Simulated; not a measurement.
# Wannier-function calculation of PtSe$_{2}$

- system: PtSe$_{2}$ (P-3m1, 3 atoms in the cell)
- method: maximally localised Wannier functions of PBE bands, plane waves, PAW, no spin polarisation

The structure derives from an entry of the Crystallography Open Database. The geometry comes from this level: r2scan-rvv10. It belongs to a series of runs on one base structure; here: anion s p. Figures and captions count atoms from 1; the log counts them from 0 in places.

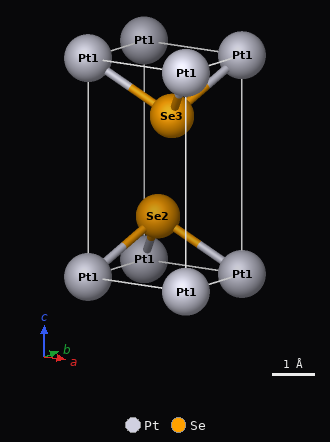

Figure 1. The structure (ball-and-stick view of the cell of the calculation, seen slightly off an axis; atoms are numbered from 1 in the order of the input). Near neighbours in the crystal (not all of them lie inside the picture): Pt has 6 Se at 2.51 Å; Se has 3 Pt at 2.51 Å.

Input:
```yaml
crystal:
  lattice:
    - [3.7286599563, 0.0, 0.0]
    - [-1.8643299782, 3.2291142443, 0.0]
    - [0.0, 0.0, 5.2770335836]
  atoms:
    - { symbol: Pt, position: [0.0, 0.0, 0.0] }
    - { symbol: Se, position: [0.3333333333, 0.6666666667, 0.2462223015] }
    - { symbol: Se, position: [0.6666666667, 0.3333333333, 0.7537776985] }
kpoints:
  mp_grid: { grid: [6, 6, 4] }
  band_path:
    path:
      - [[0.0, 0.0, 0.0], [0.5, 8.500501095849e-18, -1.198551437804e-17], [0.3333333333333, 0.3333333333333, -4.794205751216e-18], [0.0, 0.0, 0.0], [-5.907224554785e-35, -3.173101724248e-34, 0.5], [0.5, 1.132891265163e-17, 0.5], [0.3333333333333, 0.3333333333333, 0.5], [-5.907224554785e-35, -3.173101724248e-34, 0.5]]
      - [[0.5, 1.132891265163e-17, 0.5], [0.5, 8.500501095849e-18, -1.198551437804e-17]]
      - [[0.3333333333333, 0.3333333333333, 0.5], [0.3333333333333, 0.3333333333333, -4.794205751216e-18]]
    npoints: 10
hamiltonian:
  xc: pbe
scf:
  occupations: { method: fermi_dirac, width: 0.02 }
  n_extra_bands: 6
output:
  forces: false
  stress: false
  eigenvalues: true
  wannier:
    kmesh: [6, 6, 4]
    projections: [{ species: Se, l: s, shell: 4 }, { species: Se, l: p, shell: 4 }]
    minimise: true
    write_hr: true
    conv_tol: 1.0e-08
    max_iter: 3000
  write_density: true
  write_potential: true
  elf: true
  volumetric_format: npy
```

File wannier.win:
```
! dft wannier90 interface
! projections by site (counted from 0) and shell: 1 4S, 2 4S, 1 4P, 2 4P
! states of the run's bands (counted from 1): 15-16, combinations of 17-27
! their least projectability: 0.7731
num_bands = 8
num_wann  = 8
num_iter  = 2000
conv_tol = 1e-8
conv_window = 5
guiding_centres = true
write_hr = true

begin unit_cell_cart
Ang
         3.72865995634066    2.886752791733999e-11                      0.0
        -1.86432997819533       3.2291142442503533                      0.0
                      0.0                      0.0             5.2770335836
end unit_cell_cart

begin atoms_frac
Pt                       0.0                      0.0                      0.0
Se        0.3333333333333333       0.6666666666666666             0.2462223015
Se        0.6666666666666666       0.3333333333333333             0.7537776985
end atoms_frac

mp_grid = 6 6 4
```

Run on 4 threads of Arm Neoverse V2, 128 GiB of memory available, shared host.

Command:
```bash
dft run input.yaml --threads 4 --pin off --max-ram 3686MiB --backend cpu --events-out ev --progress --plain --runs-dir out
```

Output:
```
scf.n_extra_bands = 6 over 25 filled bands (N_el = 50.0): the run solves 31 bands
Engine: dft, aarch64-unknown-linux-gnu
Pseudopotentials: kind: paw
Pseudopotential: Pt, paw, valence charge 18, recommended cutoff 420 eV (normal), Pt.paw
Pseudopotential: Se, paw, valence charge 16, recommended cutoff 420 eV (normal), Se.paw
Functional definition: PBE
  parameter kappa = 0.804
  parameter beta = 0.06672455060314922
  exchange = pbe_x(kappa = kappa, mu = beta*pi^2/3)
  correlation = pbe_c(beta = beta)
Crystal: 3 atoms, lattice volume = 63.537 Å³
Basis set: ecut = 420 eV, 1241 PW (Γ)
Bands: 31, of which v1, the nominal top of the filled ones, is band 25 counted from 1 (24 counted from 0)
Symmetry: 12 space group operations
Space group: P-3m1 (ITA 164), of the structure as read, at distance tolerance 4.0e-5 Å
k-points: 24 of 144
Non-local potential: Pt, projectors of the file, l = 0: 3, l = 1: 2, l = 2: 2, l = 3: 1
Non-local potential: Se, projectors of the file, l = 0: 2, l = 1: 2, l = 2: 3, l = 3: 1
PAW form: soft (Blöchl's): semilocal exchange-correlation on the pseudo side does not see the compensation charge
PAW one-centre angular grid: Pt, 590 points (default); XC on 64 Gauss nodes
PAW one-centre angular grid: Se, 590 points (default); XC on 64 Gauss nodes
Initial density: superposition of atomic densities (neutral atoms: chi_scale 0, normalization atom), corrected by the library's trained network
Initial wavefunctions: pseudopotential atomic-orbital guess
Functional: x = pbe(κ = 0.804, μ = 0.2195149727645171), c = pbe(β = 0.06672455060314922)
SCF iter   1: F=—  HF=-23462.313523 eV  |F-HF|=—  |Δ(HF+E_count)|=         —  Δρ=3.03e-3  dr2=4.28e-3  ethr=1.77e-3  ⟨swp⟩=6.4  Hψ=3008  notcnv=0
preconditioner: auto → LDOS  [insulator: Δε(μ)=0.217 eV  Ē_g=10.697 eV  σ=0.020 eV  W_gap=0.77  n_scr=22 (ndim 8)  ℏωp=21.9 eV  f_vac=0.051  D(μ)=0.55/eV (n_scr^D=2)  ε∞_Penn≈5.2  β→1.0]
SCF iter   2: F=—  HF=-23462.315420 eV  |F-HF|=—  |Δ(HF+E_count)|=   1.90e-3  Δρ=1.53e-3  dr2=2.25e-3  ethr=8.55e-6  ⟨swp⟩=2.0  Hψ=1305  notcnv=0  defer=39
SCF iter   3: F=—  HF=-23462.314997 eV  |F-HF|=—  |Δ(HF+E_count)|=   4.23e-4  Δρ=3.18e-4  dr2=7.28e-5  ethr=4.51e-6  ⟨swp⟩=2.0  Hψ=1020  notcnv=0  defer=39
SCF iter   4: F=—  HF=-23462.314993 eV  |F-HF|=—  |Δ(HF+E_count)|=   3.43e-6  Δρ=3.85e-5  dr2=8.35e-7  ethr=1.46e-7  ⟨swp⟩=2.2  Hψ=1035  notcnv=0  defer=39
SCF iter   5: F=—  HF=-23462.314994 eV  |F-HF|=—  |Δ(HF+E_count)|=   7.67e-7  Δρ=1.11e-5  dr2=1.39e-7  ethr=1.67e-9  ⟨swp⟩=2.0  Hψ=1011  notcnv=0  defer=39
SCF iter   6: F=-23462.314994 eV  HF=-23462.314994 eV  |F-HF|=6.57e-9  |Δ(HF+E_count)|=   4.78e-9  Δρ=3.57e-6  dr2=7.33e-9  ethr=2.00e-10  ⟨swp⟩=5.5  Hψ=2109  notcnv=0
SCF 1 converged in 6 iterations: F = -23462.314994 eV  dr2 = 7.33e-9
  greatest PAW one-centre occupation: 1.000 electrons in one spin orbital (limit 2), on the Pt atom at site 0 (counted from 0), in its partial waves of l = 0
NSCF: frozen V_eff on 93 k-points
NSCF: frozen V_eff on 27 k-points
the Wannier pass solved 27 of the 144 points of its mesh, and has the states at the others by symmetry: states obtained by the crystal's operations at points that were solved too leave a residual of 4.03e-13 eV (read by the count's bands and the next), within 1.11e-5 eV
NSCF: frozen V_eff on 27 k-points
the Wannier pass solved 27 of the 144 points of its mesh, and has the states at the others by symmetry: states obtained by the crystal's operations at points that were solved too leave a residual of 2.97e-13 eV (read by the count's bands and the next), within 1.11e-5 eV
SCF converged after 6 iterations
Free energy (F): -23462.314994 eV
Harris-Foulkes:  -23462.314994 eV  (|F-HF|=6.57e-9)
Internal energy: -23462.314277 eV  (E = F + TS)
E sigma→0 (E₀):  -23462.314636 eV
Entropy (-TS):   -0.000717 eV (-0.239 meV/atom)
Fermi energy:    12.504281 eV
--- Per-component energies (eV) ---
  E_band       = -994.510860
  E_kinetic    = 874.469289
  E_local      = -7041.581607  (includes V_loc(G=0)·N_el)
  E_nonlocal   = -990.557513
  E_hartree    = 3258.066604
  E_xc         = -470.532506
  E_vxc        = -499.698090  (∫ρ·V_xc dr)
  E_paw        = -13277.870507  (= ΣΔE_a)
  E_vpaw       = 146.726936  (= ΣTr[D̂ρ^β])
  E_aug_tail   = -0.000945  (compensation charges beyond the density's cutoff)
  E_ewald      = -5814.307093
  E_smearing   = -0.000717  (= −TS)
  E_closure    = -0.000000  (closes the sum)
  Σ components = -23462.314994   (vs F -23462.314994, Δ=0.00e0)
--- Band table (eV; the first three rows and the last of 24) ---
  k-point 0: bands = ["-86.9808", "-41.2164", "-41.2164", "-41.1491", "-35.9904", "-35.9904", "-35.9885", "-35.9885", "-35.9732", "-35.9732", "-35.9694", "-35.9694", "-35.9639", "-35.9635", "-2.9330", "-0.4585", "5.5239", "6.2517", "6.2517", "8.5799", "8.5799", "9.8966", "11.4752", "11.4752", "12.6740", "14.0156", "14.0156", "16.3410", "16.5097", "19.8763", "19.8763"]
  k-point 1: bands = ["-86.9808", "-41.2164", "-41.2164", "-41.1491", "-35.9904", "-35.9904", "-35.9886", "-35.9886", "-35.9728", "-35.9728", "-35.9697", "-35.9697", "-35.9639", "-35.9635", "-2.7501", "-0.8529", "6.1752", "6.2704", "6.2704", "8.5697", "8.5697", "9.8448", "11.2968", "11.2968", "11.5850", "14.3386", "14.3386", "16.7102", "17.6232", "19.6938", "19.6938"]
  k-point 2: bands = ["-86.9808", "-41.2164", "-41.2164", "-41.1491", "-35.9903", "-35.9903", "-35.9886", "-35.9886", "-35.9724", "-35.9724", "-35.9702", "-35.9702", "-35.9639", "-35.9635", "-2.4790", "-1.3100", "6.2893", "6.2893", "7.0078", "8.5602", "8.5602", "9.6136", "10.6919", "11.1403", "11.1403", "14.6651", "14.6651", "17.2525", "18.5808", "19.4505", "19.4505"]
  k-point 23: bands = ["-86.9806", "-41.2235", "-41.2235", "-41.1484", "-35.9899", "-35.9895", "-35.9895", "-35.9885", "-35.9724", "-35.9711", "-35.9711", "-35.9708", "-35.9633", "-35.9633", "-1.0344", "-1.0344", "6.2822", "6.2822", "6.3102", "8.0342", "8.0342", "8.5193", "8.9154", "10.0838", "10.0838", "14.2609", "14.2609", "18.7926", "19.5025", "19.5025", "20.0797"]
Wannier search: line search 1 of at most 3000: gauge-dependent spread (as the search counts it) 4.4418151 Å², largest recent change 3.7e-1 Å² and fall left 1.8e-3 Å² against conv_tol 1.0e-8 Å², 0 stops escaped
```

File rho_z.tsv:
```
# z_ang	rho[e/angstrom^3]
# format = dft-planar-average/11
# lattice	3.728659956	0.000000000	0.000000000
# lattice	-1.864329978	3.229114244	0.000000000
# lattice	0.000000000	0.000000000	5.277033584
# sites	3
# site	78	0.000000000	0.000000000	0.000000000
# site	34	-0.000000000	2.152742830	1.299323354
# site	34	1.864329978	1.076371415	3.977710230
0.000000	1.398012e0
0.146584	1.329188e0
0.293169	1.155427e0
0.439753	9.383395e-1
0.586337	7.456360e-1
0.732921	6.595264e-1
0.879506	7.664670e-1
1.026090	1.102614e0
1.172674	1.518248e0
1.319258	1.657716e0
1.465843	1.352462e0
1.612427	8.643673e-1
1.759011	4.953881e-1
1.905595	2.968467e-1
2.052180	1.991788e-1
2.198764	1.451723e-1
2.345348	1.096622e-1
2.491933	8.872794e-2
2.638517	8.204624e-2
2.785101	8.872794e-2
2.931685	1.096622e-1
3.078270	1.451723e-1
3.224854	1.991788e-1
3.371438	2.968467e-1
3.518022	4.953881e-1
3.664607	8.643673e-1
3.811191	1.352462e0
3.957775	1.657716e0
4.104359	1.518248e0
4.250944	1.102614e0
4.397528	7.664670e-1
4.544112	6.595264e-1
4.690697	7.456360e-1
4.837281	9.383395e-1
4.983865	1.155427e0
5.130449	1.329188e0
```

File v_z.tsv:
```
# z_ang	v_es[eV]	v_tot[eV]
# format = dft-planar-average/11
# xc	pbe
# density_cutoff_ev	1680
# datasets	Pt=:simpson_from_first_knot:soft	Se=:simpson_from_first_knot:soft
# lattice	3.728659956	0.000000000	0.000000000
# lattice	-1.864329978	3.229114244	0.000000000
# lattice	0.000000000	0.000000000	5.277033584
# sites	3
# site	78	0.000000000	0.000000000	0.000000000
# site	34	-0.000000000	2.152742830	1.299323354
# site	34	1.864329978	1.076371415	3.977710230
0.000000	-9.624181e-1	-1.456831e1
0.146584	-6.250864e-1	-1.415717e1
0.293169	2.727417e-1	-1.303864e1
0.439753	1.405727e0	-1.158274e1
0.586337	2.803711e0	-9.798052e0
0.732921	4.581874e0	-7.666716e0
0.879506	6.291141e0	-5.714051e0
1.026090	7.424414e0	-4.415876e0
1.172674	8.081257e0	-3.571857e0
1.319258	8.542603e0	-2.809348e0
1.465843	8.926852e0	-1.951350e0
1.612427	9.343812e0	-9.059632e-1
1.759011	9.903375e0	3.631656e-1
1.905595	1.079028e1	1.950358e0
2.052180	1.214330e1	3.968777e0
2.198764	1.368462e1	6.137372e0
2.345348	1.479346e1	7.758694e0
2.491933	1.532472e1	8.617319e0
2.638517	1.548747e1	8.880193e0
2.785101	1.532472e1	8.617319e0
2.931685	1.479346e1	7.758694e0
3.078270	1.368462e1	6.137372e0
3.224854	1.214330e1	3.968777e0
3.371438	1.079028e1	1.950358e0
3.518022	9.903375e0	3.631656e-1
3.664607	9.343812e0	-9.059632e-1
3.811191	8.926852e0	-1.951350e0
3.957775	8.542603e0	-2.809348e0
4.104359	8.081257e0	-3.571857e0
4.250944	7.424414e0	-4.415876e0
4.397528	6.291141e0	-5.714051e0
4.544112	4.581874e0	-7.666716e0
4.690697	2.803711e0	-9.798052e0
4.837281	1.405727e0	-1.158274e1
4.983865	2.727417e-1	-1.303864e1
5.130449	-6.250864e-1	-1.415717e1
```

File wannier.spreads.toml:
```
omega_i_ang2 = 16.645237084962417
omega_d_ang2 = 0.021347406931562084
omega_od_ang2 = 2.128226665736056
omega_total_ang2 = 18.794811157630036
least_projectability = 0.773145493008284
b_vectors_match_mmn = true
n_iter = 31
converged = true
rejected_fitted_steps = 0

[[wannier]]
r = [1.8643300312436035, 1.07637141508589, 3.5086675255052717]
spread = 2.264514300151628

[[wannier]]
r = [-0.00000003016957322798764, 2.152742828701256, 1.7683660473353393]
spread = 2.2645143401360954

[[wannier]]
r = [-0.48346368717528654, 2.4318708127532678, 1.0154923684815274]
spread = 2.3776303223054036

[[wannier]]
r = [1.8643299578846968, 1.6346272411080573, 4.26154118884351]
spread = 2.3776303814786033

[[wannier]]
r = [2.3477936771311634, 0.7972434977350797, 4.261541221866439]
spread = 2.3776304166592936

[[wannier]]
r = [-0.000000050872277850095083, 1.5944870076378184, 1.0154924128484497]
spread = 2.3776304381274738

[[wannier]]
r = [0.4834637730726925, 2.4318706684548483, 1.0154924444705544]
spread = 2.3776304768190535

[[wannier]]
r = [1.3808662435353338, 0.7972435034441423, 4.261541125566444]
spread = 2.3776304819521528

[[curvature_check]]
after_line_search = 16
omega_tilde_before_ang2 = 2.6132222409317487
krylov_steps = 43
lowest_ritz_value_ang2 = -1.0228677392506205
residual_ang2 = 3.3032016691952826e-19
settled = true
first_negative_step = 3
curvature_along_ang2 = -1.0202280274561497
angle_rad = 0.6957373963906076
omega_tilde_after_ang2 = 2.3622598600425726
outcome = "escaped"

[[curvature_check]]
after_line_search = 31
omega_tilde_before_ang2 = 2.149574072667618
krylov_steps = 30
lowest_ritz_value_ang2 = 0.48432692733941246
residual_ang2 = 5.719672949680342e-9
settled = true
outcome = "no-negative-curvature"
```

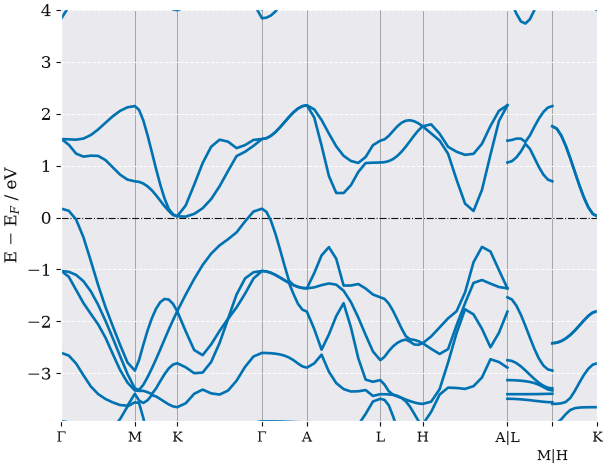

Figure 2. Band structure along Γ–M–K–Γ–A–L–H–A|L–M|H–K, with energies from the Fermi level. Bands cross the Fermi level: a metal at this level of theory.

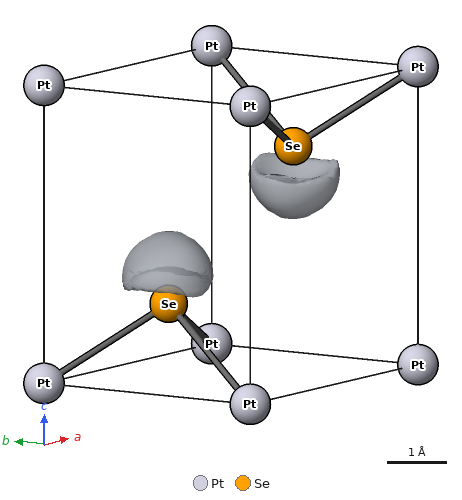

Figure 3. Isosurface of the electron localisation function at 0.8 (grey), seen at an oblique angle. Core shells and regions of very low density are left out. Sticks mark near contacts. The outline is the cell set on symmetry axes. Profiles from the grid: Pt–Se (2.51 Å): the ELF is about 0.50 at the midpoint. The fields are those of the smooth PAW valence density.

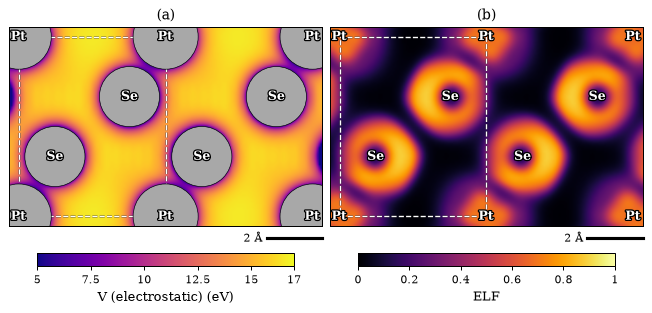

Figure 4. (a) electrostatic potential energy of an electron; (b) electron localisation function on the (110) plane of the conventional cell. Grey discs, where drawn, cover atomic cores. The section cuts through Pt and Se sites. Pt–Se (2.51 Å): the ELF is about 0.50 at the midpoint. The strong features right at Pt lie inside the PAW spheres (semicore, d or f shells) and say nothing about bonding. Outside the cores the potential energy rises away from the atoms and is highest about 2.5 Å from the nearest atoms; outside the discs it spans about 11 eV, and its zero is arbitrary.

Summary:

```json
{"quantity": "outcome", "value": "converged"}
{"quantity": "space group (tolerance 0.01 Å)", "value": "P-3m1 (164)"}
{"quantity": "electrons treated", "value": "50"}
{"quantity": "free energy", "value": "−23462.3150 eV"}
{"quantity": "total spread of the Wannier functions", "value": "18.795 Å²"}
{"quantity": "Fermi energy", "value": "12.504 eV"}
{"quantity": "band gap", "value": "none (metallic)"}
{"quantity": "wall time", "value": "4.7 s (CPU time 17 s)"}
{"quantity": "peak memory", "value": "0.42 GiB"}
```

Spin–orbit coupling is left out, which matters for Pt.
